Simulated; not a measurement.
**BHO (singlet): one geometry, many settings at distance B1–O2 = 1.027 Å**

Aim: run BHO (singlet) at one geometry under a spread of methods and options, and see what each costs and gives.

Computed with an electronic-structure code, Gaussian basis. Level: the settings change from run to run.

24 further runs of the same task are left out: 8 for a known fault of the program, 13 that didn't finish, 3 set aside as unsound or not needed. Runs told in other sessions of the task aren't counted.

### Step 1. What is computed

The geometry derives from a PBE0/def2-TZVP stationary point (not a proven minimum). One bond is set to the value named and the two fragments are kept rigid.

3 atoms, charge 0, spin multiplicity 1.

Atoms are counted from 1 here; the program's logs count them from 0.

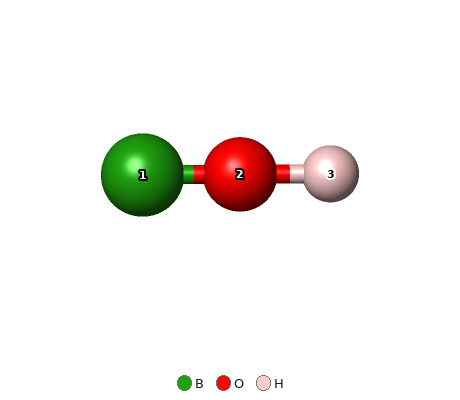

The geometry (boron green, oxygen red, hydrogen pink); atoms are numbered from 1 in the order of the file.

### Step 2. BCCD(T) on UHF/6-31G

Contents of in.yaml:

```yaml
crystal:
  periodic: [false, false, false]
  atoms:
    - {symbol: B, position_ang: [0.000000, 0.000000, 1.002078]}
    - {symbol: O, position_ang: [0.000000, 0.000000, -0.024922]}
    - {symbol: H, position_ang: [0.000000, 0.000000, -0.977157]}
basis:
  gaussian: {orbitals: 6-31G, point_charges: [{charge: -1.00, position_ang: [4.859, 0.419, -0.437]}]}
magnetization: {spin_polarized: true, initial_magnetization: 0}
correlation: {method: bccd_t, electrons: valence}
accuracy: high
```

Launch:

```bash
$ dft run in.yaml --threads 1 --pin off --events-out ev --progress --plain --max-ram 2393MiB
```

Output, cut to the lines that bear on the results:

```text
Functional definition: HF
  name "HF"
  cite "Fock, Z. Phys. 61, 126 (1930) doi:10.1007/BF01340294"
  parent pbe
[...]
407 factors; integrals over basis functions are off by at most 3.6e-9 eV
[...]
mean field -2719.20506832 eV, -99.9289431174 hartree, gradient 3.5e-8 eV, S^2 0.000000; 0 other end points of the search recorded, 0 dependent functions left out
2 core orbitals not correlated: weight in the atoms' cores, before any rotation towards them, 1.000 or more for the frozen orbitals, at most 0.000 for the correlated occupied ones
reference -2719.20506832 eV, -99.9289431174 hartree; 5, 5 occupied and 13, 13 virtual orbitals, 407 factors
second order -4.16861068 eV of doubles, -0.00000000 eV of singles
cycle   1  -4.29866787 eV  change   -1.3e-1 eV  update   6.5e-2
[...]
cycle  20  -4.51531548 eV  change  -2.3e-10 eV  update  2.4e-10
perturbative correction -0.10843660 eV, -0.0039849714 hartree
Total energy: -2723.82882040 eV, -100.0988628721 hartree
```

Wall time 0.45 s (1 thread of Intel Xeon at 2.60GHz, shared host).

From the report: ⟨S²⟩ of the determinant 0.000 (pure singlet: 0.00); correlation -4.6238 eV; largest double amplitude 0.10.

### Step 3. CCSDT(Q)/6-31G

Contents of in.yaml:

```yaml
crystal:
  periodic: [false, false, false]
  atoms:
    - {symbol: B, position_ang: [0.000000, 0.000000, 1.002078]}
    - {symbol: O, position_ang: [0.000000, 0.000000, -0.024922]}
    - {symbol: H, position_ang: [0.000000, 0.000000, -0.977157]}
basis:
  gaussian: {orbitals: 6-31G, point_charges: [{charge: -0.50, position_ang: [2.541, -0.087, 0.447]}]}
magnetization: {spin_polarized: false}
hamiltonian: {xc: {name: B3LYP}}
correlation: {method: ccsdt_q, electrons: outside_noble_gas}
```

Launched as before.

Output, cut to the lines that bear on the results:

```text
Functional definition: B3LYP
  name "B3LYP"
  cite "Stephens, Devlin, Chabalowski & Frisch, J. Phys. Chem. 98, 11623 (1994) doi:10.1021/j100096a001"
  cite "Becke, Phys. Rev. A 38, 3098 (1988) doi:10.1103/PhysRevA.38.3098"
  cite "Lee, Yang & Parr, Phys. Rev. B 37, 785 (1988) doi:10.1103/PhysRevB.37.785"
  cite "Vosko, Wilk & Nusair, Can. J. Phys. 58, 1200 (1980) doi:10.1139/p80-159"
[...]
386 factors; integrals over basis functions are off by at most 6.7e-8 eV
[...]
mean field -2733.87532881 eV, -100.4680652467 hartree, gradient 4.2e-6 eV, S^2 0.000000; 0 other end points of the search recorded, 0 dependent functions left out
2 core orbitals not correlated: weight in the atoms' cores, before any rotation towards them, 1.000 or more for the frozen orbitals, at most 0.000 for the correlated occupied ones
reference -2718.99363256 eV, -99.9211729965 hartree; 5, 5 occupied and 13, 13 virtual orbitals, 386 factors
second order -4.33368844 eV of doubles, -0.12132649 eV of singles
cycle   1  -4.44971109 eV  change    2.1e-3 eV  update   6.9e-2
[...]
cycle  13  -4.77595552 eV  change   -1.6e-7 eV  update   2.8e-7
perturbative correction -0.01184554 eV, -0.0004353155 hartree
Total energy: -2723.78143362 eV, -100.0971214401 hartree
```

Run time: 0.69 s. Hardware: 1 thread of Intel Xeon at 2.60GHz, shared host.

From the report: correlation -4.7878 eV; T1 0.010; largest double amplitude 0.11. The orbitals are Kohn-Sham ones, so correlation energy and T1 don't compare with those on Hartree-Fock orbitals.

### Step 4. CCSD on RHF/6-31G

Contents of in.yaml:

```yaml
crystal:
  periodic: [false, false, false]
  atoms:
    - {symbol: B, position_ang: [0.000000, 0.000000, 1.002078]}
    - {symbol: O, position_ang: [0.000000, 0.000000, -0.024922]}
    - {symbol: H, position_ang: [0.000000, 0.000000, -0.977157]}
basis:
  gaussian: {orbitals: 6-31G}
magnetization: {spin_polarized: false}
correlation: {method: ccsd, electrons: outside_noble_gas}
```

Same command.

Output, cut to the lines that bear on the results:

```text
Functional definition: HF
  name "HF"
  cite "Fock, Z. Phys. 61, 126 (1930) doi:10.1007/BF01340294"
  parent pbe
[...]
233 factors; integrals over basis functions are off by at most 2.4e-4 eV
[...]
mean field -2719.09333248 eV, -99.9248369009 hartree, gradient 4.7e-6 eV, S^2 0.000000; 0 other end points of the search recorded, 0 dependent functions left out
2 core orbitals not correlated: weight in the atoms' cores, before any rotation towards them, 1.000 or more for the frozen orbitals, at most 0.000 for the correlated occupied ones
reference -2719.09333248 eV, -99.9248369009 hartree; 5, 5 occupied and 13, 13 virtual orbitals, 233 factors
second order -4.16900231 eV of doubles, -0.00000000 eV of singles
cycle   1  -4.30085613 eV  change   -1.3e-1 eV  update   6.5e-2
[...]
cycle   9  -4.53073791 eV  change   -5.5e-6 eV  update   5.3e-6
Total energy: -2723.62407039 eV, -100.0913384481 hartree
```

Wall time 0.18 s (1 thread of Intel Xeon at 2.60GHz, shared host).

From the report: correlation -4.5307 eV; T1 0.014; largest double amplitude 0.10.

### Step 5. CCSDT on UHF/STO-3G

Edit in.yaml of step 4 so:

```diff
@@ -7,4 +7,4 @@
 basis:
-  gaussian: {orbitals: 6-31G}
-magnetization: {spin_polarized: false}
-correlation: {method: ccsd, electrons: outside_noble_gas}
+  gaussian: {orbitals: STO-3G}
+magnetization: {spin_polarized: true, initial_magnetization: 0}
+correlation: {method: ccsdt, electrons: all}
```

Launched as before.

Output, cut to the lines that bear on the results:

```text
Functional definition: HF
  name "HF"
  cite "Fock, Z. Phys. 61, 126 (1930) doi:10.1007/BF01340294"
  parent pbe
[...]
168 factors; integrals over basis functions are off by at most 4.2e-8 eV
[...]
mean field -2682.89811830 eV, -98.5946873139 hartree, gradient 5.4e-6 eV, S^2 0.000000; 0 other end points of the search recorded, 0 dependent functions left out
reference -2682.89811830 eV, -98.5946873139 hartree; 7, 7 occupied and 4, 4 virtual orbitals, 168 factors
second order -1.98894050 eV of doubles, -0.00000000 eV of singles
cycle   1  -2.20917528 eV  change   -2.2e-1 eV  update   7.0e-2
[...]
cycle  11  -2.52500296 eV  change   -4.3e-7 eV  update   5.3e-7
Total energy: -2685.42312126 eV, -98.6874794613 hartree
```

Wall time 0.72 s (1 thread of Intel Xeon at 2.60GHz, shared host).

From the report: ⟨S²⟩ of the determinant 0.000 (pure singlet: 0.00); correlation -2.5250 eV; T1 0.011; largest double amplitude 0.11.

### Step 6. CCSD(T)/cc-pVTZ-DK

Contents of in.yaml:

```yaml
crystal:
  periodic: [false, false, false]
  atoms:
    - {symbol: B, position_ang: [0.000000, 0.000000, 1.002078]}
    - {symbol: O, position_ang: [0.000000, 0.000000, -0.024922]}
    - {symbol: H, position_ang: [0.000000, 0.000000, -0.977157]}
basis:
  gaussian: {orbitals: cc-pVTZ-DK}
magnetization: {spin_polarized: false}
hamiltonian: {xc: {name: B3LYP}}
correlation: {method: ccsd_t, electrons: all}
scf: {lower_state_search: off}
```

Launched as before.

Output, cut to the lines that bear on the results:

```text
Functional definition: B3LYP
  name "B3LYP"
  cite "Stephens, Devlin, Chabalowski & Frisch, J. Phys. Chem. 98, 11623 (1994) doi:10.1021/j100096a001"
  cite "Becke, Phys. Rev. A 38, 3098 (1988) doi:10.1103/PhysRevA.38.3098"
  cite "Lee, Yang & Parr, Phys. Rev. B 37, 785 (1988) doi:10.1103/PhysRevB.37.785"
  cite "Vosko, Wilk & Nusair, Can. J. Phys. 58, 1200 (1980) doi:10.1139/p80-159"
[...]
445 factors; integrals over basis functions are off by at most 1.4e-3 eV
[...]
mean field -2738.07744683 eV, -100.6224902356 hartree, gradient 2.3e-6 eV, S^2 0.000000; 0 other end points of the search recorded, 0 dependent functions left out
reference -2723.21036986 eV, -100.0761352340 hartree; 7, 7 occupied and 67, 67 virtual orbitals, 445 factors
second order -9.41318153 eV of doubles, -0.25430664 eV of singles
cycle   1  -9.55195459 eV  change    1.1e-1 eV  update   5.9e-2
[...]
cycle   9  -9.80122107 eV  change   -1.1e-5 eV  update   6.2e-6
perturbative correction -0.32706307 eV, -0.0120193462 hartree
Total energy: -2733.33865400 eV, -100.4483428111 hartree
Relativity: scalar
Checks for a lower state left out: stability, starts, cluster_reference, orbital_swaps, neighbouring_geometries, increment
```

Run time: 1.4 s. Hardware: 1 thread of Intel Xeon at 2.60GHz, shared host.

From the report: correlation -10.1283 eV; T1 0.008; largest double amplitude 0.06. The orbitals are Kohn-Sham ones, so correlation energy and T1 don't compare with those on Hartree-Fock orbitals.

### Step 7. CCSD(T) on RHF/cc-pVTZ-DK

Edit in.yaml of step 6 so:

```diff
@@ -9,4 +9,3 @@
 magnetization: {spin_polarized: false}
-hamiltonian: {xc: {name: B3LYP}}
-correlation: {method: ccsd_t, electrons: all}
-scf: {lower_state_search: off}
+hamiltonian: {pseudopotentials: {relativity: none}}
+correlation: {method: ccsd_t, electrons: valence, diis_vectors: 1}
```

The command is unchanged.

Output, cut to the lines that bear on the results:

```text
Functional definition: HF
  name "HF"
  cite "Fock, Z. Phys. 61, 126 (1930) doi:10.1007/BF01340294"
  parent pbe
[...]
445 factors; integrals over basis functions are off by at most 1.4e-3 eV
[...]
mean field -2721.78215421 eV, -100.0236492768 hartree, gradient 2.2e-6 eV, S^2 0.000000; 0 other end points of the search recorded, 0 dependent functions left out
2 core orbitals not correlated: weight in the atoms' cores, before any rotation towards them, 1.000 or more for the frozen orbitals, at most 0.000 for the correlated occupied ones
reference -2721.78215421 eV, -100.0236492768 hartree; 5, 5 occupied and 67, 67 virtual orbitals, 445 factors
second order -8.29601086 eV of doubles, -0.00000000 eV of singles
cycle   1  -8.43459293 eV  change   -1.4e-1 eV  update   5.8e-2
[...]
cycle  13  -8.66936685 eV  change    5.3e-6 eV  update   1.2e-5
perturbative correction -0.29446718 eV, -0.0108214694 hartree
WARN: the results are in doubt because the basis set is contracted for relativity, which is off
Total energy: -2730.74598824 eV, -100.3530641018 hartree
In doubt: the basis set is contracted for relativity, which is off
```

Run time: 1 s. Hardware: 1 thread of Intel Xeon at 2.60GHz, shared host.

From the report: correlation -8.9638 eV; T1 0.011; largest double amplitude 0.06. The program marks this result as in doubt; its last lines say why.

### Step 8. CCSDT(Q)/B/STO-3G

Contents of in.yaml:

```yaml
crystal:
  periodic: [false, false, false]
  atoms:
    - {symbol: B, position_ang: [0.000000, 0.000000, 1.002078]}
    - {symbol: O, position_ang: [0.000000, 0.000000, -0.024922]}
    - {symbol: H, position_ang: [0.000000, 0.000000, -0.977157]}
basis:
  gaussian: {orbitals: STO-3G, fitting: {mean_field: def2-universal-jkfit}}
magnetization: {spin_polarized: false}
hamiltonian: {xc: {name: PBE0}}
correlation: {method: ccsdt_q_b, electrons: all}
scf: {omitted_lower_state_checks: [cluster_reference]}
```

Launched as before.

Output, cut to the lines that bear on the results:

```text
Functional definition: PBE0
  name "PBE0"
  cite "Adamo & Barone, J. Chem. Phys. 110, 6158 (1999) doi:10.1063/1.478522"
  cite "Perdew, Burke & Ernzerhof, Phys. Rev. Lett. 77, 3865 (1996) doi:10.1103/PhysRevLett.77.3865"
  parent pbe
[...]
170 factors; integrals over basis functions are off by at most 5.1e-3 eV
[...]
mean field -2693.39153911 eV, -98.9803134159 hartree, gradient 7.6e-7 eV, S^2 0.000000; 0 other end points of the search recorded, 0 dependent functions left out
reference -2682.80278003 eV, -98.5911836970 hartree; 7, 7 occupied and 4, 4 virtual orbitals, 170 factors
second order -2.13048237 eV of doubles, -0.08547300 eV of singles
cycle   1  -2.31225868 eV  change   -1.0e-1 eV  update   7.1e-2
[...]
cycle  10  -2.62304133 eV  change   -2.1e-7 eV  update   1.7e-6
perturbative correction 0.00211307 eV, 0.0000776538 hartree
Total energy: -2685.42370829 eV, -98.6875010341 hartree
Checks for a lower state left out: cluster_reference
```

It took 0.66 s on 1 thread of Intel Xeon at 2.60GHz, shared host.

From the report: correlation -2.6209 eV; T1 0.004; largest double amplitude 0.11. The orbitals are Kohn-Sham ones, so correlation energy and T1 don't compare with those on Hartree-Fock orbitals.

### Step 9. MP2 on UHF/6-31G

Contents of in.yaml:

```yaml
crystal:
  periodic: [false, false, false]
  atoms:
    - {symbol: B, position_ang: [0.000000, 0.000000, 1.002078]}
    - {symbol: O, position_ang: [0.000000, 0.000000, -0.024922]}
    - {symbol: H, position_ang: [0.000000, 0.000000, -0.977157]}
basis:
  gaussian: {orbitals: 6-31G}
magnetization: {spin_polarized: true, initial_magnetization: 0}
correlation: {method: mp2, electrons: outside_noble_gas}
```

The command is unchanged.

Output:

```text
Functional definition: HF
  name "HF"
  cite "Fock, Z. Phys. 61, 126 (1930) doi:10.1007/BF01340294"
  parent pbe
  exchange = exact_x
  correlation = 0
233 factors; integrals over basis functions are off by at most 2.4e-4 eV
mean field evaluation 1: about -2717.8737 eV, gradient 1.8e1 eV
mean field evaluation 2: about -2717.8790 eV, gradient 1.8e1 eV
mean field evaluation 4: about -2719.0850 eV, gradient 1.2e0 eV
mean field evaluation 8: about -2719.0933 eV, gradient 6.5e-4 eV
mean field -2719.09333248 eV, -99.9248369009 hartree, gradient 4.4e-6 eV, S^2 0.000000; 0 other end points of the search recorded, 0 dependent functions left out
2 core orbitals not correlated: weight in the atoms' cores, before any rotation towards them, 1.000 or more for the frozen orbitals, at most 0.000 for the correlated occupied ones
reference -2719.09333248 eV, -99.9248369009 hartree; 5, 5 occupied and 13, 13 virtual orbitals, 233 factors
second order -4.16900230 eV of doubles, -0.00000000 eV of singles
Total energy: -2723.26233478 eV, -100.0780449097 hartree
```

Run time: 0.12 s. Hardware: 1 thread of Intel Xeon at 2.60GHz, shared host.

From the report: ⟨S²⟩ of the determinant 0.000 (pure singlet: 0.00).

### Step 10. MRCISD+Q(relaxed)(6,5)/6-31G

Edit in.yaml of step 9 so:

```diff
@@ -8,3 +8,3 @@
   gaussian: {orbitals: 6-31G}
-magnetization: {spin_polarized: true, initial_magnetization: 0}
-correlation: {method: mp2, electrons: outside_noble_gas}
+correlation: {method: fic_mrcisd_q_relaxed, electrons: all, active_space: {window: {electrons: 6, orbitals: 5}, states: [{multiplicity: 1, weights: [1, 0.5, 0.5]}, {multiplicity: 3, weights: [1]}], root: 2}}
+scf: {lower_state_search: light}
```

The command is unchanged.

Output, cut to the lines that bear on the results:

```text
Functional definition: HF
  name "HF"
  cite "Fock, Z. Phys. 61, 126 (1930) doi:10.1007/BF01340294"
  parent pbe
[...]
386 factors; integrals over basis functions are off by at most 6.7e-8 eV
[...]
mean field -2719.09344587 eV, -99.9248410679 hartree, gradient 4.7e-6 eV, S^2 0.000000; 0 other end points of the search recorded, 0 dependent functions left out
reference -2719.09344587 eV, -99.9248410679 hartree; 7, 7 occupied and 13, 13 virtual orbitals, 386 factors
state -2719.50769761 eV, -99.9400645386 hartree
state -2712.97342341 eV, -99.6999343910 hartree
state -2711.74797999 eV, -99.6549001760 hartree
contracted CI cycle   1: correlation 0.00000000 eV, 0.0000000000 hartree, residual 2.02e1 eV
contracted CI cycle   2: correlation -3.73116344 eV, -0.1371177274 hartree, residual 3.79e0 eV
contracted CI cycle   3: correlation -3.95761087 eV, -0.1454395168 hartree, residual 1.60e0 eV
[...]
state -2715.52383633 eV, -99.7936603371 hartree
contracted CI cycle   1: correlation 0.00000000 eV, 0.0000000000 hartree, residual 1.97e1 eV
contracted CI cycle   2: correlation -3.43079738 eV, -0.1260794781 hartree, residual 3.31e0 eV
contracted CI cycle   3: correlation -3.58839919 eV, -0.1318712381 hartree, residual 9.59e-1 eV
contracted CI cycle   4: correlation -3.59957384 eV, -0.1322818986 hartree, residual 2.98e-1 eV
contracted CI cycle   5: correlation -3.60072453 eV, -0.1323241859 hartree, residual 9.06e-2 eV
contracted CI cycle   6: correlation -3.60083629 eV, -0.1323282928 hartree, residual 2.52e-2 eV
contracted CI cycle   7: correlation -3.60084470 eV, -0.1323286021 hartree, residual 7.42e-3 eV
contracted CI cycle   8: correlation -3.60084538 eV, -0.1323286271 hartree, residual 2.18e-3 eV
contracted CI cycle   9: correlation -3.60084544 eV, -0.1323286293 hartree, residual 6.29e-4 eV
state -2715.52383633 eV, -99.7936603371 hartree; corrected -2719.28664204 eV, -99.9319408963 hartree
Total energy: -2715.98770915 eV, -99.8107073486 hartree
```

It took 2.4 s on 1 thread of Intel Xeon at 2.60GHz, shared host.

From the report: 52 determinants; active occupations (of the averaged states) 1.99, 1.98, 1.32, 0.53, 0.18.

### Step 11. The runs in one table

Where basis and cores are those of an earlier FCI/6-31G run (-2723.7384 eV), and the records show the same count of frozen orbitals and kind of state, the miss against it is given; a blank cell means that this couldn't be shown. † marks a result that the program doubts.

```tsv
level	correlated	functions	energy (eV)	from FCI (meV)	time
BCCD(T) on UHF/6-31G (beside a point charge)	valence	20	-2723.8288		0.45 s
CCSDT(Q)/6-31G (beside a point charge, on B3LYP orbitals)	outside noble gas	20	-2723.7814		0.69 s
CCSD on RHF/6-31G	outside noble gas	20	-2723.6241	114.3	0.18 s
CCSDT on UHF/STO-3G	all	11	-2685.4231		0.72 s
CCSD(T)/cc-pVTZ-DK (on B3LYP orbitals)	all	74	-2733.3387		1.4 s
CCSD(T) on RHF/cc-pVTZ-DK †	valence	74	-2730.7460		1 s
CCSDT(Q)/B/STO-3G (on PBE0 orbitals)	all	11	-2685.4237		0.66 s
MP2 on UHF/6-31G	outside noble gas	20	-2723.2623	476.1	0.12 s
MRCISD+Q(relaxed)(6,5)/6-31G (excited root 2 of an average)	all	20	-2715.9877		2.4 s
```

### Step 12. What came out

| quantity | value |
| --- | --- |
| runs | 9 |
| quickest | MP2 on UHF/6-31G, 0.12 s |
| slowest | MRCISD+Q(relaxed)(6,5)/6-31G (excited root 2 of an average), 2.4 s |

What this shows: Total energies in different bases, with other cores or another treatment of relativity can't be set against each other. MRCISD+Q(relaxed)(6,5)/6-31G (excited root 2 of an average) took 20 times as long as MP2 on UHF/6-31G; the jobs differ in more than the method. Among the correlated runs with a miss given, it spans +114 to +476 meV.
